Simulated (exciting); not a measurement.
# Electron–core-hole interaction in the F K spectrum of NaF (Villiaumite), part 2 of 2

How far do the exchange and direct terms reshape the F K edge of NaF (Villiaumite)?

exciting sodium; X-ray absorption, core-level Bethe-Salpeter equation, exchange and statically screened direct term, Tamm-Dancoff, all-electron LAPW+lo PBEsol.

So far. Step 5 (Independent particles): Maxima (height): 6.7 eV (0.88), 13.3 eV (0.54), 16.8 eV (0.26) and 22.2 eV (0.60). The spectrum differs from the singlet run by 97 % r.m.s. Moving the earlier curve by +5.3 eV leaves 51 %. The highest maximum lies at 6.7 eV (0.88), against -0.3 eV (1.00). Step 6 (Exchange alone): Maxima (height): 6.7 eV (0.88), 13.3 eV (0.54), 16.8 eV (0.26) and 22.2 eV (0.60). The spectrum differs from the independent-particle run by 2 % r.m.s.

## Step 9: Shipped basis

Changed against the first singlet run: added local orbitals (Ha) from 0.9 to none.

The input, input.xml:

```
<input>
  <title>NaF</title>
  <structure speciespath="." autormt="false" epslat="1.0e-5">
    <crystal>
      <basevect>0.0000000000 4.3841646083 4.3841646083</basevect>
      <basevect>4.3841646083 0.0000000000 4.3841646083</basevect>
      <basevect>4.3841646083 4.3841646083 0.0000000000</basevect>
    </crystal>
    <species speciesfile="Na.xml" rmt="2.240">
      <atom coord="0.0000000000 0.0000000000 0.0000000000"/>
    </species>
    <species speciesfile="F.xml" rmt="2.013">
      <atom coord="0.5000000000 0.5000000000 0.5000000000"/>
    </species>
  </structure>
  <groundstate do="skip" xctype="GGA_PBE_SOL" ngridk="5 5 5" rgkmax="7" gmaxvr="14" nempty="8" swidth="0.001" maxscl="100" epsengy="1e-5"/>
  <xs xstype="BSE" ngridk="6 6 6" ngridq="6 6 6" vkloff="0.097 0.273 0.493" rgkmax="7" nempty="16" gqmax="3" lmaxapwwf="5" lmaxemat="2" broad="0.01654" tevout="true">
    <energywindow intv="23.620 25.237" points="439"/>
    <screening screentype="full" nempty="31"/>
    <BSE xas="true" xasspecies="2" xasatom="1" xasedge="K" bsetype="singlet" nstlxas="1 12"/>
    <qpointset>
      <qpoint>0 0 0</qpoint>
    </qpointset>
    <plan>
      <doonly task="xsgeneigvec"/>
      <doonly task="writepmatxs"/>
      <doonly task="scrgeneigvec"/>
      <doonly task="scrwritepmat"/>
      <doonly task="screen"/>
      <doonly task="scrcoulint"/>
      <doonly task="exccoulint"/>
    </plan>
  </xs>
</input>
```

The input, input.xml for the last start (plan only):

```
  <plan>
    <doonly task="bse"/>
  </plan>
```

The run is started by

```
OMP_NUM_THREADS=1 mpirun -n 4 exciting
OMP_NUM_THREADS=4 exciting
```

Numbers of over 12 decimals in the logs are rounded to 6 here.

What it wrote:

```text
| EXCITING SODIUM started for task xsgeneigvec ( 301)                          =
One-shot GS runs for BSE calculations
One-shot GS runs for k+qmt/2 grids
Info(xsgeneigvec): Generating eigenvectors for Q-point      1
Info(xsgeneigvec): Generation of eigenvectors finished
| EXCITING SODIUM started for task writepmatxs ( 320)                          =
Info(writepmatxs): Momentum matrix elements finished
| EXCITING SODIUM started for task scrgeneigvec ( 401)                         =
One-shot GS runs for BSE calculations
One-shot GS runs for k+qmt/2 grids
[...]
Info(setup_bse_block): Setting up RR part of hamiltonian
Info(setup_bse_block): Singlet spin state
Info(bse): Diagonalizing RR Hamiltonian (TDA)
Info(bse): Invoking Lapack routine ZHEEVR
      5184 eigen solutions found in the interval:
         i1=       1 i2=    5184
Info(bse): Writing excition energies and oscillator strengths to text file.
Info(makespectrum_dist): Making spectrum using formula for coupling with time reversed AR basis.
Info(makespectrum_dist): Using formalism for vanishing momentum transfer.
Info(writederived): Writing quantities derived from the macroscopic dielectric function.
Info(bselauncher): Spectrum finished for iqmt=  1
Info(bselauncher): All done for BSE type singlet
```

Run time: 8 min. Hardware: 4 MPI ranks of Arm Neoverse V1, shared host.

Wall time by task: xsgeneigvec 2.5 s, writepmatxs 6 s, scrgeneigvec 2.3 s, scrwritepmat 1.6 s, screen 40 s, scrcoulint 3.6 min, exccoulint 2.4 min, bse 61 s.

The spectrum differs from the singlet run by 19 % r.m.s. The highest maximum lies at -0.3 eV (0.87), against -0.3 eV (1.00). The first bright state moves from -0.80 to -0.76 eV. The lowest bare transition of this run lies at 0.25 eV, against 0.19. The linearised basis grows poor far above its energy parameter.

```tsv
E (eV)	first run	this run
-5.0	0.02	0.02
-4.0	0.03	0.03
-3.0	0.06	0.05
-2.0	0.13	0.11
-1.0	0.56	0.46
0.0	0.97	0.85
1.0	0.82	0.72
2.0	0.67	0.58
3.0	0.54	0.47
4.0	0.39	0.34
5.0	0.21	0.19
6.0	0.14	0.11
7.0	0.18	0.14
8.0	0.21	0.16
9.0	0.25	0.18
10.0	0.40	0.26
11.0	0.35	0.28
12.0	0.20	0.16
13.0	0.15	0.10
14.0	0.17	0.11
15.0	0.17	0.11
16.0	0.19	0.12
17.0	0.30	0.16
18.0	0.35	0.21
19.0	0.27	0.23
20.0	0.19	0.15
21.0	0.14	0.12
22.0	0.10	0.08
23.0	0.10	0.06
```

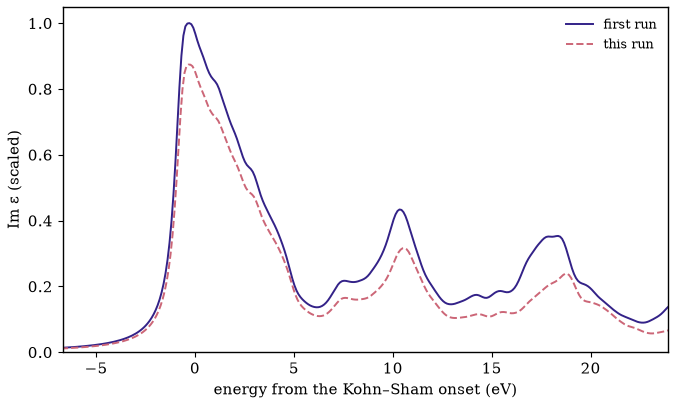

This run beside the first singlet run.

## Step 10: From independent particles to the full kernel

```tsv
level	curve passes 0.15 (eV)	highest maximum (eV)	its height
IP	2.5	6.7	0.88
RPA	2.6	6.7	0.88
singlet	-1.8	-0.3	1.00
```

```tsv
E (eV)	IP	RPA	singlet
-5.0	0.01	0.01	0.02
-4.0	0.01	0.01	0.03
-3.0	0.01	0.01	0.06
-2.0	0.01	0.01	0.13
-1.0	0.01	0.01	0.56
0.0	0.03	0.02	0.97
1.0	0.06	0.06	0.82
2.0	0.12	0.11	0.67
3.0	0.19	0.19	0.54
4.0	0.27	0.27	0.39
5.0	0.36	0.35	0.21
6.0	0.56	0.54	0.14
7.0	0.79	0.79	0.18
8.0	0.31	0.31	0.21
9.0	0.22	0.22	0.25
10.0	0.20	0.20	0.40
11.0	0.20	0.19	0.35
12.0	0.28	0.28	0.20
13.0	0.50	0.50	0.15
14.0	0.40	0.41	0.17
15.0	0.26	0.26	0.17
16.0	0.22	0.23	0.19
17.0	0.25	0.25	0.30
18.0	0.17	0.17	0.35
19.0	0.18	0.18	0.27
20.0	0.26	0.26	0.19
21.0	0.41	0.41	0.14
22.0	0.59	0.59	0.10
23.0	0.45	0.46	0.10
```

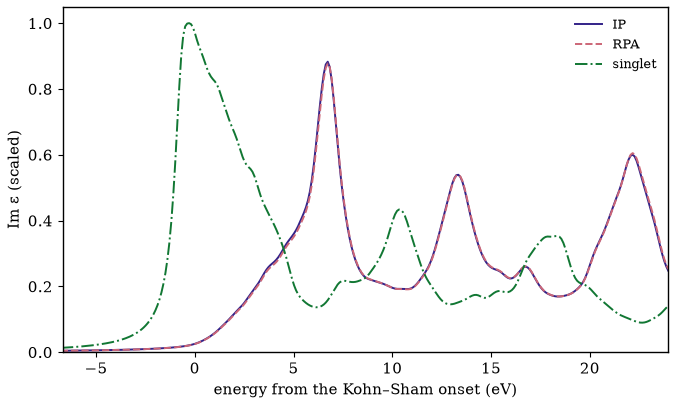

The spectrum at each level.

## Step 11: Summary of results

* absorber and edge: F K, atom 2
* surroundings: 6 Na at 2.32 Å (octahedral, site symmetry m-3m)
* first bright state: -0.80 eV from the Kohn–Sham onset, on this mesh
* highest maximum: -0.3 eV
* cost of the BSE run: 8.6 min on 4 MPI ranks of Arm Neoverse V1, shared host; the last task ran on as many threads

What this shows: Is a core exciton bound? Yes on this mesh: the first bright state (over 5 % of the brightest) lies at -0.80 eV from the Kohn–Sham onset and at -0.99 eV from the lowest bare transition of its own mesh; weaker or dark states reach down to -2.17 eV. Changing the half width (eV) from 0.45 to 1.35 alters the spectrum by 26 % r.m.s. Changing the added local orbitals (Ha) from 0.9 to none alters the spectrum by 19 % r.m.s. Exchange alone changes the independent-particle spectrum by 1.5 % r.m.s. Binding energies aren't converged on 216 k points. The kernel cutoff is low for a compact core orbital, so the effect of exchange is a lower bound. The zero comes from the unshifted 5×5×5 ground-state mesh; it is exact only where the band minimum lies on that mesh. The Kohn–Sham onset, 655 eV, is no photon energy: the scale needs a rigid shift. Bands and screening come from semilocal DFT, whose small gap overscreens. Vibrations and energy-dependent lifetimes are left out. The structure is a published determination, not relaxed.

[Banner, clock and machine lines of the logs are left out without a mark of their own.]

[Logs are printed without paths, hosts, clocks, repeated set-up lines and the standing remarks that a program may print on its own settings, such as how far it seeks lower states.]

[Hosts, paths, dates, database ids (printed as entryN), source tags and the programs' standing remarks are cut or masked in the printed files.]
